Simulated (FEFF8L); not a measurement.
# Fine structure above the K edge of Zn

Zinc (Zn) in the hexagonal space group P6₃/mmc, a = 2.670 Å and c = 4.966 Å. The EXAFS of the Zn atoms was computed with FEFF from the structure: scattering paths within 5.5 Å, amplitude factor 1. Left: the oscillations, weighted by k². Right: the size of their Fourier transform over k from 3 to 14.5 1/Å. Ticks at the foot mark the neighbours' distances.

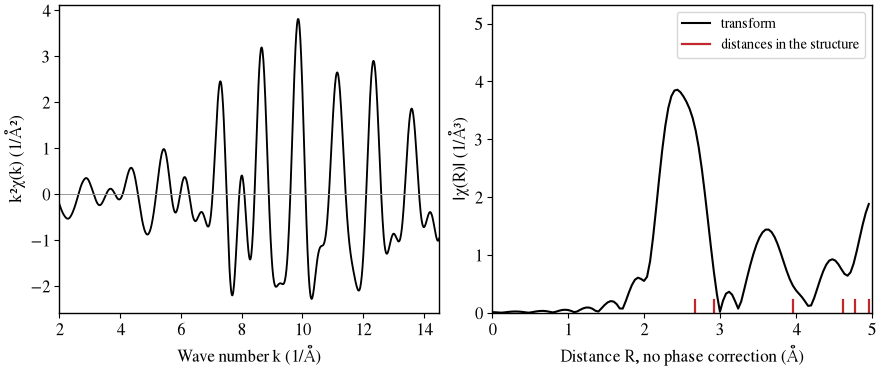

The nearest neighbours are six Zn at 2.67 Å, six Zn at 2.92 Å, six Zn at 3.96 Å and six Zn at 4.62 Å. The transform's peaks needn't stand at these distances: no phase correction is made, shells interfere, scattering over several neighbours adds peaks of its own, and a heavy neighbour alone can give two peaks. Thermal motion is put in for 20 K by a Debye model, whose Debye temperature of 300 K is assumed. As all pairs share one Debye temperature, stiff bonds come out too soft and soft ones too stiff.

Measured cost: 0.64 s on 1 thread of Arm Neoverse N1, shared host (FEFF8L, EXAFS paths, Zn, core hole full).
